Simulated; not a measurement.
# Monte Carlo simulation of the spins in CsReF₆

CsReF₆, trigonal, space group R3̄ (No. 148), a = 7.853 Å and c = 8.140 Å. Classical Heisenberg spins (512 of them), simulated by Monte Carlo with exchange couplings computed with LDA.

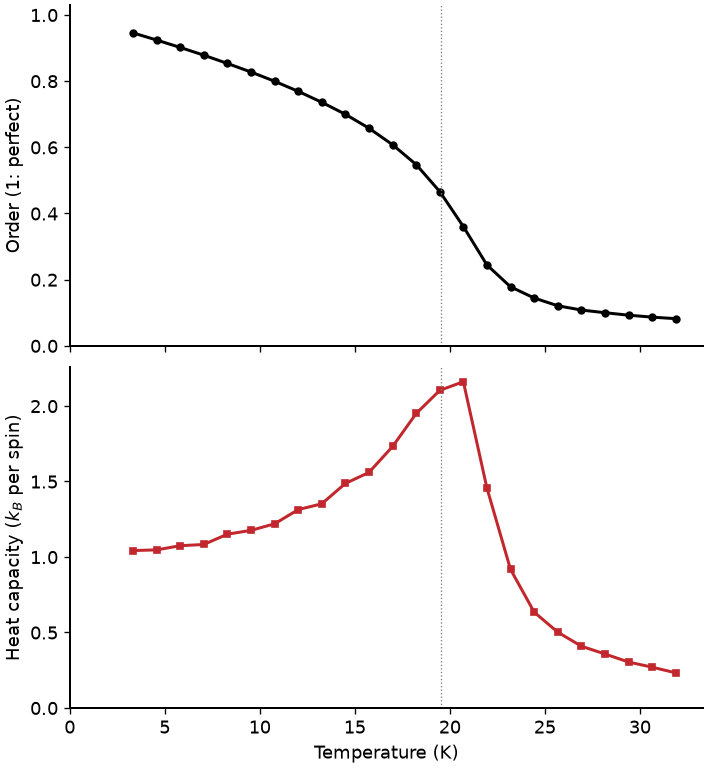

The heat capacity peaks near 19.6 K, where the ferromagnetic order breaks down; the grid of temperatures makes this uncertain by some 1.2 K. Mean-field theory with the same couplings puts the transition at 28 K, about 40 % higher, because it leaves out the fluctuations of neighbouring spins. Couplings and temperature belong to the order that was computed; the real material may order differently. Above the peak a little order remains because the simulated piece of crystal is finite, and the scatter of the points is statistical. Towards low temperature the heat capacity tends to one k_B per spin, not to zero: the spins are classical vectors.

Run time: 7.4 min on 4 threads of Arm Neoverse V1, shared host (SCF, exchange couplings and bands, from a saved state, LDA, spin-polarised, CsReF6, 8 atoms, k-mesh 6×6×6, cutoff 420 eV). The earlier runs whose files it reads are not counted.
